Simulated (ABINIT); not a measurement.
# NaH (Fm-3m): G0W0 in ABINIT against the k mesh, part 2 of 2

How does the gap of NaH (Fm-3m) converge in the k mesh?

ABINIT 10.8.3; PBE and many-body steps on it, plane waves. Known limits of the many-body steps: not at the basis limit; coarse k mesh.

So far. Step 4 (Empty states on the mesh, 6×6×6 mesh, 29 bands): On this mesh the gap is 3.877 eV. Step 5 (Screening, 2×2×2 mesh, 25 bands, screening to 130.6 eV): Local fields lower ε∞ by 11 %. On a Γ-centred mesh this coarse the value itself is usually too large, while a short band sum pulls it down.

**7. Screening, 4×4×4 mesh, 25 bands, screening to 130.6 eV**

This step: RPA screening on PBE, plane waves, norm-conserving pseudopotentials.

The input, run.abi:

```
acell 3*1.0 Angstrom
rprim 
  -0.000000000000 2.386421665200 2.386421665200
  2.386421665200 -0.000000000000 2.386421665200
  2.386421665200 2.386421665200 -0.000000000000
ntypat 2
znucl 11 1
natom 2
typat 1 2
xred 
  0.000000000000 0.000000000000 0.000000000000
  0.500000000000 0.500000000000 0.500000000000
pp_dirpath "pseudos"
pseudos "Na.upf, H.upf"
ecut 38
ngkpt 4 4 4
nshiftk 1
shiftk 0 0 0
kptopt 1
chksymbreak 0
istwfk *1
occopt 1
irdwfk 1
optdriver 3
nband 25
ecuteps 4.8
inclvkb 2
awtr 1
symchi 1
indata_prefix "in"
outdata_prefix "out"
tmpdata_prefix "tmp"
```

Run with:

```sh
$ OMP_NUM_THREADS=1 mpirun -n 4 abinit run.abi > log
```

Numbers of over 12 decimals in the logs are rounded to 6 here.

Log:

```text
.Version 10.8.3 of ABINIT. v10.8.2 released Aug 2026.

 Symmetries : space group Fm -3 m (#225); Bravais cF (face-center cubic)
[... echo of the input left out ...]
== DATASET  1 ==================================================================
-   mpi_nproc: 4, omp_nthreads: 1 (-1 if OMP is not activated)

--- !DatasetInfo
iteration_state: {dtset: 1, }
dimensions: {natom: 2, nkpt: 8, mband: 25, nsppol: 1, nspinor: 1, nspden: 1, mpw: 2085, }
cutoff_energies: {ecut:  38.0, pawecutdg:  -1.0, }
electrons: {nelect:   1.00000000E+01, charge:   0.00000000E+00, occopt:   1.00000000E+00, tsmear:   1.00000000E-02, }

 SCREENING: Calculation of the susceptibility and dielectric matrices

 Based on a program developped by R.W. Godby, V. Olevano, G. Onida, and L. Reining.
 Incorporated in ABINIT by V. Olevano, G.-M. Rignanese, and M. Torrent.
.Using double precision arithmetic ; gwpc =  8

[... cell and pseudopotentials left out ...]
--------------------------------------------------------------------------------

 ==== K-mesh for the wavefunctions ====
 Number of points in the irreducible wedge :     8
[... list of points left out ...]
 Together with 48 symmetry operations and time-reversal symmetry
 yields    64 points in the full Brillouin Zone.

 ==== Q-mesh for the screening function ====
 Number of points in the irreducible wedge :     8
[... list of points left out ...]
 Together with 48 symmetry operations and time-reversal symmetry
 yields    64 points in the full Brillouin Zone.

 setmesh: FFT mesh size selected  =    24x   24x   24
          total number of points  =        13824

 vcoul_init : cutoff-mode = AUXILIARY_FUNCTION
 q-points for optical limit:   1
     1)      0.000010    0.000020    0.000030

- screening: taking advantage of time-reversal symmetry
- Maximum band index for partially occupied states nbvw = 5
- Remaining bands to be divided among processors   nbcw = 20
- Number of bands treated by each node ~5

 Number of electrons calculated from density =   10.0000; Expected =   10.0000
 average of density, n =  0.054517
 r_s =    1.6360
 omega_plasma =   22.5228 [eV]

 calculating chi0 at frequencies [eV] :
  1    0.000000E+00    0.000000E+00
  2    0.000000E+00    2.252276E+01

--------------------------------------------------------------------------------
  q-point number  1        q = ( 0.000000, 0.000000, 0.000000) [r.l.u.]
--------------------------------------------------------------------------------
[... chi0 elements left out ...]
 For q-point:  0.000010 0.000020 0.000030
  dielectric constant =   2.8704
  dielectric constant without local fields =   3.1801

  Average fulfillment of the sum rule on Im[epsilon] for q-point    1 :     29.35  [%]
[... wings left out ...]
  q-point number  2        q = ( 0.250000, 0.000000, 0.000000) [r.l.u.]
--------------------------------------------------------------------------------
[... chi0 elements left out ...]
  Average fulfillment of the sum rule on Im[epsilon] for q-point    2 :     41.83  [%]

 [... 6 further q-points ...]
```

Elapsed: 3 s, on 4 MPI ranks of Arm Neoverse V1, shared host; peak memory 0.09 GiB.

Numbers from this step:

| Property | Result |
| --- | --- |
| ε∞ with local fields, on this mesh, along the program's q direction | 2.870 |
| the same without local fields | 3.180 |
| plasma frequency | 22.52 eV |
| plane waves in the screening matrix | 89 |

**8. 4×4×4**

The self-energy is evaluated for the states that the input lists, and the levels follow from it, in one-shot runs by the linearised quasiparticle equation.

This step: G0W0 on PBE, plane waves, norm-conserving pseudopotentials.

run.abi, as its differences from that of step 7:

```diff
@@ -23,8 +23,19 @@
 irdwfk 1
-optdriver 3
+optdriver 4
 nband 25
+gwcalctyp 0
+ecutsigx 38
+symsigma 1
+nkptgw 3
+kptgw 
+  -0.2500000000 0.5000000000 0.2500000000
+  0.5000000000 0.0000000000 0.0000000000
+  0.0000000000 0.0000000000 0.0000000000
+bdgw 
+  4 7
+  3 7
+  2 9
 ecuteps 4.8
-inclvkb 2
-awtr 1
-symchi 1
+irdscr 1
+ppmodel 1
 indata_prefix "in"
```

Log:

```text
.Version 10.8.3 of ABINIT. v10.8.2 released Aug 2026.

 Symmetries : space group Fm -3 m (#225); Bravais cF (face-center cubic)
[... echo of the input left out ...]
== DATASET  1 ==================================================================
-   mpi_nproc: 4, omp_nthreads: 1 (-1 if OMP is not activated)

--- !DatasetInfo
iteration_state: {dtset: 1, }
dimensions: {natom: 2, nkpt: 8, mband: 25, nsppol: 1, nspinor: 1, nspden: 1, mpw: 2085, }
cutoff_energies: {ecut:  38.0, pawecutdg:  -1.0, }
electrons: {nelect:   1.00000000E+01, charge:   0.00000000E+00, occopt:   1.00000000E+00, tsmear:   1.00000000E-02, }

 SIGMA: Calculation of the GW corrections

 Based on a program developped by R.W. Godby, V. Olevano, G. Onida, and L. Reining.
 Incorporated in ABINIT by V. Olevano, G.-M. Rignanese, and M. Torrent.
.Using double precision arithmetic ; gwpc =  8

[... cell and pseudopotentials left out ...]
--------------------------------------------------------------------------------

 ==== K-mesh for the wavefunctions ====
 Number of points in the irreducible wedge :     8
[... list of points left out ...]
 Together with 48 symmetry operations and time-reversal symmetry
 yields    64 points in the full Brillouin Zone.

 ==== Q-mesh for screening function ====
 Number of points in the irreducible wedge :     8
[... list of points left out ...]
 Together with 48 symmetry operations and time-reversal symmetry
 yields    64 points in the full Brillouin Zone.

 vcoul_init : cutoff-mode = AUXILIARY_FUNCTION
 q-points for optical limit:   1
     1)      0.000010    0.000020    0.000030
 setmesh: FFT mesh size selected  =    36x   36x   36
          total number of points  =        46656

 Number of electrons calculated from density =   10.0000; Expected =   10.0000
[...]
number of plane-waves for wavefunctions          2085
 number of bands                                    25
 number of q-points in IBZ                           8
 number of frequencies                               2
 number of real frequencies                          1
 number of imag frequencies                          1

 matrix elements of self-energy operator (all in [eV])

 Perturbative Calculation

--- !SelfEnergy_ee
iteration_state: {dtset: 1, }
kpoint     : [  -0.250,    0.500,    0.250, ]
spin       : 1
KS_gap     :    6.132
QP_gap     :    8.358
Delta_QP_KS:    2.225
data: !SigmaeeData |
     Band     E0 <VxcDFT>   SigX SigC(E0)      Z dSigC/dE  Sig(E)    E-E0       E
        4 -22.617 -29.035 -40.946   5.422   0.804  -0.244 -34.250  -5.216 -27.832
        5  -0.504 -10.693 -14.267   1.894   0.769  -0.300 -11.986  -1.292  -1.796
        6   5.628  -7.523  -3.223  -3.160   0.819  -0.222  -6.590   0.933   6.561
[...]
--- !SelfEnergy_ee
iteration_state: {dtset: 1, }
kpoint     : [   0.500,    0.000,    0.000, ]
spin       : 1
KS_gap     :    4.708
QP_gap     :    6.946
Delta_QP_KS:    2.238
data: !SigmaeeData |
     Band     E0 <VxcDFT>   SigX SigC(E0)      Z dSigC/dE  Sig(E)    E-E0       E
[...]
--- !SelfEnergy_ee
iteration_state: {dtset: 1, }
kpoint     : [   0.000,    0.000,    0.000, ]
spin       : 1
KS_gap     :   14.468
QP_gap     :   17.468
Delta_QP_KS:    3.001
data: !SigmaeeData |
     Band     E0 <VxcDFT>   SigX SigC(E0)      Z dSigC/dE  Sig(E)    E-E0       E
[...]
8  15.444  -6.474  -1.257  -4.424   0.652  -0.534  -5.957   0.517  15.961
        9  15.444  -6.474  -1.257  -4.424   0.652  -0.534  -5.957   0.517  15.961

== END DATASET(S) ==============================================================
================================================================================

 -outvars: echo values of variables after computation  --------
           etotal      0.0000000000E+00
            nband          25
             nkpt           8
          spgroup         225
 [... the other variables as echoed above ...]

 Calculation completed.
```

Run time: 3 s. Hardware: 4 MPI ranks; peak memory 0.13 GiB.

This step gave:

```
G0W0 gap on the points computed              : 5.965 eV
starting gap on the mesh                     : 3.829 eV
k of the valence top                         : -0.25, 0.5, 0.25
k of the conduction bottom                   : 0.5, 0, 0
Z at the valence top                         : 0.769
Z at the conduction bottom                   : 0.83
least direct G0W0 gap on the computed points : 6.947 eV
```

The gap on the mesh goes from 3.83 eV to 5.96 eV, a correction of +2.14 eV.

**9. Screening, 6×6×6 mesh, 25 bands, screening to 130.6 eV**

This step: RPA screening on PBE, plane waves, norm-conserving pseudopotentials.

run.abi, as its differences from that of step 8:

```diff
@@ -15,3 +15,3 @@
 ecut 38
-ngkpt 4 4 4
+ngkpt 6 6 6
 nshiftk 1
@@ -23,19 +23,8 @@
 irdwfk 1
-optdriver 4
+optdriver 3
 nband 25
-gwcalctyp 0
-ecutsigx 38
-symsigma 1
-nkptgw 3
-kptgw 
-  -0.2500000000 0.5000000000 0.2500000000
-  0.5000000000 0.0000000000 0.0000000000
-  0.0000000000 0.0000000000 0.0000000000
-bdgw 
-  4 7
-  3 7
-  2 9
 ecuteps 4.8
-irdscr 1
-ppmodel 1
+inclvkb 2
+awtr 1
+symchi 1
 indata_prefix "in"
```

Log:

```text
.Version 10.8.3 of ABINIT. v10.8.2 released Aug 2026.

 Symmetries : space group Fm -3 m (#225); Bravais cF (face-center cubic)
[... echo of the input left out ...]
== DATASET  1 ==================================================================
-   mpi_nproc: 4, omp_nthreads: 1 (-1 if OMP is not activated)

--- !DatasetInfo
iteration_state: {dtset: 1, }
dimensions: {natom: 2, nkpt: 16, mband: 25, nsppol: 1, nspinor: 1, nspden: 1, mpw: 2085, }
cutoff_energies: {ecut:  38.0, pawecutdg:  -1.0, }
[...]
--------------------------------------------------------------------------------
[... chi0 elements left out ...]
 For q-point:  0.000010 0.000020 0.000030
  dielectric constant =   2.8423
  dielectric constant without local fields =   3.1512

  Average fulfillment of the sum rule on Im[epsilon] for q-point    1 :     29.21  [%]
[... wings left out ...]
  q-point number  2        q = ( 0.166667, 0.000000, 0.000000) [r.l.u.]
--------------------------------------------------------------------------------
[... chi0 elements left out ...]
  Average fulfillment of the sum rule on Im[epsilon] for q-point    2 :     43.67  [%]

 [... 14 further q-points ...]
```

Elapsed: 11 s, on 4 MPI ranks; peak memory 0.47 GiB.

This step gave:

```yaml
eps_infinity_with_local_fields_on_this_mesh_along_the_program_s_q_direction: 2.842
the_same_without_local_fields: 3.151
plasma_frequency: 22.52 eV
plane_waves_in_the_screening_matrix: 89
```

**10. 6×6×6**

This step: G0W0 on PBE, plane waves, norm-conserving pseudopotentials.

run.abi, as its differences from that of step 9:

```diff
@@ -23,8 +23,19 @@
 irdwfk 1
-optdriver 3
+optdriver 4
 nband 25
+gwcalctyp 0
+ecutsigx 38
+symsigma 1
+nkptgw 3
+kptgw 
+  -0.3333333333 0.5000000000 0.1666666667
+  0.5000000000 0.0000000000 0.0000000000
+  0.0000000000 0.0000000000 0.0000000000
+bdgw 
+  4 7
+  3 7
+  2 9
 ecuteps 4.8
-inclvkb 2
-awtr 1
-symchi 1
+irdscr 1
+ppmodel 1
 indata_prefix "in"
```

Log:

```text
.Version 10.8.3 of ABINIT. v10.8.2 released Aug 2026.

 Symmetries : space group Fm -3 m (#225); Bravais cF (face-center cubic)
[... echo of the input left out ...]
== DATASET  1 ==================================================================
-   mpi_nproc: 4, omp_nthreads: 1 (-1 if OMP is not activated)

--- !DatasetInfo
iteration_state: {dtset: 1, }
dimensions: {natom: 2, nkpt: 16, mband: 25, nsppol: 1, nspinor: 1, nspden: 1, mpw: 2085, }
cutoff_energies: {ecut:  38.0, pawecutdg:  -1.0, }
[...]
Band     E0 <VxcDFT>   SigX SigC(E0)      Z dSigC/dE  Sig(E)    E-E0       E
[...]
8  15.444  -6.473  -1.258  -4.583   0.728  -0.373  -6.012   0.461  15.905
        9  15.444  -6.473  -1.258  -4.583   0.728  -0.373  -6.012   0.461  15.905

== END DATASET(S) ==============================================================
================================================================================

 -outvars: echo values of variables after computation  --------
           etotal      0.0000000000E+00
            nband          25
             nkpt          16
          spgroup         225
 [... the other variables as echoed above ...]

 Calculation completed.
```

Wall time 5.2 s (4 MPI ranks); peak memory 0.45 GiB.

This step gave:

* G0W0 gap on the points computed: 6.042 eV
* starting gap on the mesh: 3.877 eV
* k of the valence top: -0.3333, 0.5, 0.1667
* k of the conduction bottom: 0.5, 0, 0
* least direct G0W0 gap on the computed points: 6.962 eV

Against the run before, the gap moves by +0.077 eV.

**11. The runs together**

Times are wall times on 4 MPI ranks of Arm Neoverse V1, shared host, good to a factor of about two. A run's time includes the screening step that it read.

| run | mesh | bands | screening cutoff (eV) | DFT gap (eV) | gap on the mesh (eV) | direct (eV) | ε∞ used | time |
| --- | --- | --- | --- | --- | --- | --- | --- | --- |
| 2×2×2 | 2×2×2 | 25 | 130.6 | 4.012 | 5.657 | 6.426 | 5.13 | 4.1 s |
| 4×4×4 | 4×4×4 | 25 | 130.6 | 3.829 | 5.965 | 6.947 | 2.87 | 5.9 s |
| 6×6×6 | 6×6×6 | 25 | 130.6 | 3.877 | 6.042 | 6.962 | 2.84 | 16 s |

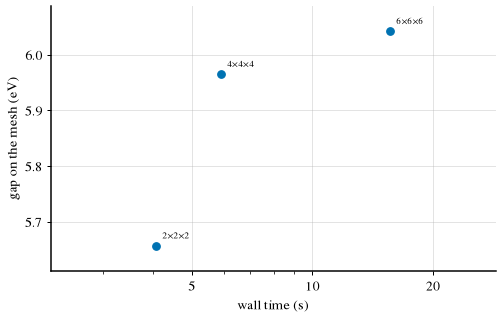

Result against wall time.

**12. What came out**

- 2×2×2: 5.657 eV
- 4×4×4: 5.965 eV
- 6×6×6: 6.042 eV
- known limits: not at the basis limit; coarse k mesh

In words: The setting moved: k mesh. From 2×2×2 to 6×6×6 the gap moves by +0.38 eV, for 3.9 times the time. The last step still moves it by +0.077 eV. Bands and screening cutoff are coupled, so a series along one setting does not show full convergence. Bands and cutoff are finite, so the gap is not at the basis limit. The miss can reach some tenths of an eV and take either sign; the mesh is an error of its own. The 2×2×2 mesh is coarse for this cell, which bears on the long-range parts of exchange and screening.

[Paths, hosts, dates, memory and timing lines, banners, echoed tables and standing remarks are left out of the program output.]

[Logs are printed without paths, hosts, clocks, repeated set-up lines and the standing remarks that a program may print on its own settings, such as how far it seeks lower states.]

[Runs of the session that timed out or met a known fault of the program may be left out.]

[Hosts, paths, dates, database ids (printed as entryN), source tags and the programs' standing remarks are cut or masked in the printed files.]

[G0W0 gaps are taken among the corrected bands and points alone; a level outside them can change the order at an edge.]

[Where the unnamed code stands beside ABINIT at settings called matched, ABINIT's density can come from a denser mesh and the files from another edition; pairs whose starting gaps differed by over 0.03 eV were left out, so agreement reads better than it is.]
